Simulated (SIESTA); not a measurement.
## Energy of BaS along an even scaling of the cell

System: BaS (Fm-3m, 2 atoms in the cell).
Method: Kohn-Sham DFT of a periodic cell, PBE, PseudoDojo 0.4 standard, converted to PSML, no spin polarisation (SIESTA 5.4.2).

The 7 runs differ only in the geometry, by an even scaling of the cell at fixed fractional positions. The structure derives from an entry of the Crystallography Open Database.

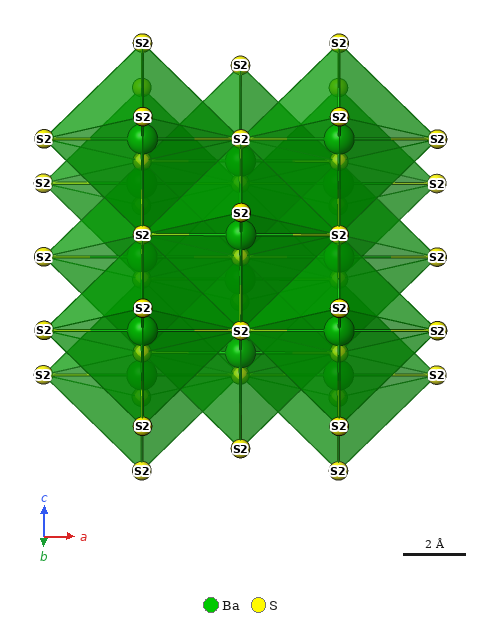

Figure 1. The structure of run 4 (polyhedral view of the cell 4 times as large as that of the calculation, set on its symmetry axes, seen at an oblique angle; polyhedra are completed across the faces of the cell; atoms are numbered from 1 in the order of the input).

**Input of run 4**
```
SystemName                      BaS
SystemLabel                     BaS
NumberOfSpecies                 2
NumberOfAtoms                   2
%block ChemicalSpeciesLabel
  1  56 Ba
  2  16 S
%endblock ChemicalSpeciesLabel

LatticeConstant                 1.0 Ang
%block LatticeVectors
     0.0000000000     3.1937500000     3.1937500000
     3.1937500000     0.0000000000     3.1937500000
     3.1937500000     3.1937500000     0.0000000000
%endblock LatticeVectors
AtomicCoordinatesFormat         Fractional
%block AtomicCoordinatesAndAtomicSpecies
     0.0000000000     0.0000000000     0.0000000000  1  Ba
     0.5000000000     0.5000000000     0.5000000000  2  S
%endblock AtomicCoordinatesAndAtomicSpecies

%block kgrid.MonkhorstPack
    7   0   0  0.0
    0   7   0  0.0
    0   0   7  0.0
%endblock kgrid.MonkhorstPack
XC.Functional                   GGA
XC.Authors                      PBE
PAO.BasisSize                   TZDP
PAO.EnergyShift                 0.002 Ry
Mesh.Cutoff                     500 Ry
OccupationFunction              FD
ElectronicTemperature           0.05 eV
MaxSCFIterations                120
SCF.MustConverge                false
SCF.Mixer.Method                Pulay
SCF.Mixer.Weight                0.25
SCF.Mixer.History               8
SCF.DM.Tolerance                5.0e-05
SCF.H.Tolerance                 1.0e-03 eV
WriteForces                     true
Charge.Mulliken                 end
%block PAO.PolarizationScheme
  Ba non-perturbative
  S non-perturbative
%endblock PAO.PolarizationScheme
%block PAO.Basis
  Ba 5
  n=5 0 1
    4.539
  n=6 0 3
    9.500 0.000 0.000
  n=5 1 1
    5.436
  n=6 1 2
    9.500 0.000
  n=5 2 1
    7.000
%endblock PAO.Basis
```

Command:
```bash
siesta < BaS.fdf > BaS.out 2>&1
```

Lattice vectors (Å) and fractional positions of run 4:
```
   0.000000    3.193750    3.193750
   3.193750    0.000000    3.193750
   3.193750    3.193750    0.000000
Ba  0.000000  0.000000  0.000000
S   0.500000  0.500000  0.500000
```

Run 5 differs from it as follows:
```diff
-     0.0000000000     3.1937500000     3.1937500000
-     3.1937500000     0.0000000000     3.1937500000
-     3.1937500000     3.1937500000     0.0000000000
+     0.0000000000     3.2149012787     3.2149012787
+     3.2149012787     0.0000000000     3.2149012787
+     3.2149012787     3.2149012787     0.0000000000
```

**Results, with one run withheld**

```tsv
run	volume per atom (Å³)	free energy per atom, from the lowest run given (meV)	pressure (GPa)	gap on the mesh (eV)
1	30.622	42.25	4.77	2.00
2	31.273	25.38	3.55	2.05
3	31.925	13.16	2.49	2.09
4	32.576	5.15	1.48	2.13
5	33.228	?	?	?
6	33.879	0.00	−0.18	2.20
7	34.531	2.16	−0.86	2.23
```

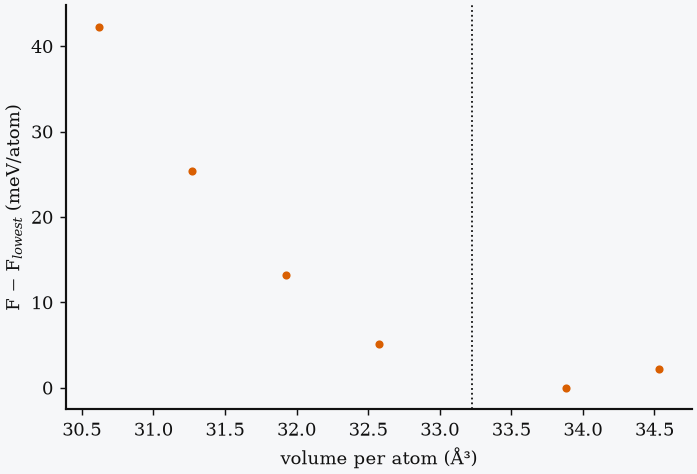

Figure 2. Free energy per atom of the runs given; the dotted line marks run 5.

Estimate the energy of run 5 from the others.

A cubic polynomial in V^(−2/3) (the Birch–Murnaghan form), fitted to the 6 runs given, misses them by under 0.01 meV per atom. With x = V^(−2/3) − 0.09836 Å⁻², it reads F = 6.7424 + 5314.5 x + 1.043e+06 x² + 2.8348e+06 x³ (meV per atom). At run 5 it gives 0.88 meV per atom, and the run itself gives 0.91. The slope of the fit gives a pressure −dF/dV of 0.62 GPa there, and the run prints 0.63 GPa. The fit has its minimum at 33.733 Å³ per atom, where V d²F/dV² gives 39.6 GPa: the bulk modulus at this level, since symmetry fixes the shape and the positions. The gap on the mesh goes, without turning, from 2.00 eV in run 1 to 2.23 eV in run 7; run 5 has 2.16 eV. These are gaps of this functional on this mesh, which can miss the band edges; they aren't the measured gap.

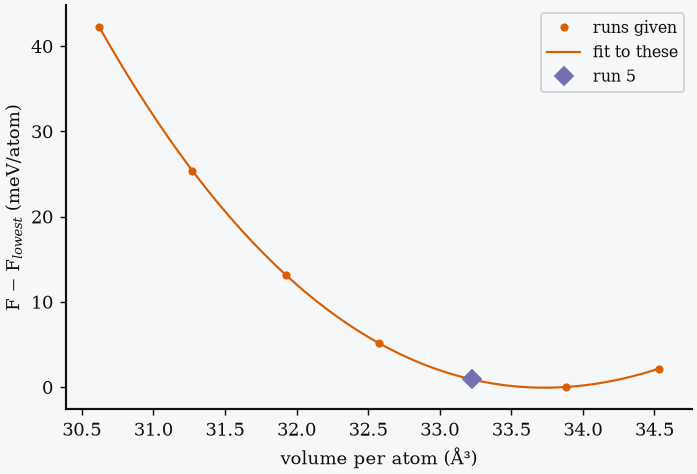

Figure 3. The fit and the withheld run.

**Some lines of the output (run 5)**
```
[...]
outcell: Cell volume (Ang**3)        :     66.4558
stepf: Fermi-Dirac step function
siesta: Etot    =     -1067.926745
siesta: FreeEng =     -1067.926745
        iscf     Eharris(eV)        E_KS(eV)     FreeEng(eV)     dDmax    Ef(eV) dHmax(eV)
siesta: E_KS(eV) =            -1068.6292
siesta: E_KS - E_eggbox =     -1068.6292
siesta: Etot    =     -1068.629192
siesta: FreeEng =     -1068.629192
siesta:         Fermi =      -5.733730
siesta: Cell volume =         66.455805 Ang**3
    Orbital volume contribution        =           3.773607 eV
```

Notes: Points of doubt noted for this run: mulliken charges of long orbitals. With a small basis of atomic orbitals these values can differ much from converged plane-wave results.

Timing: 7 timed runs behind this (PBE single point; inputs of 2 atoms) took 29 to 33 s of wall time each (median 32 s), on one thread of Arm Neoverse V1. Launch command of the longest: `siesta BaS.fdf > BaS.out 2>&1`. The hosts were shared with other jobs, which can slow a run.
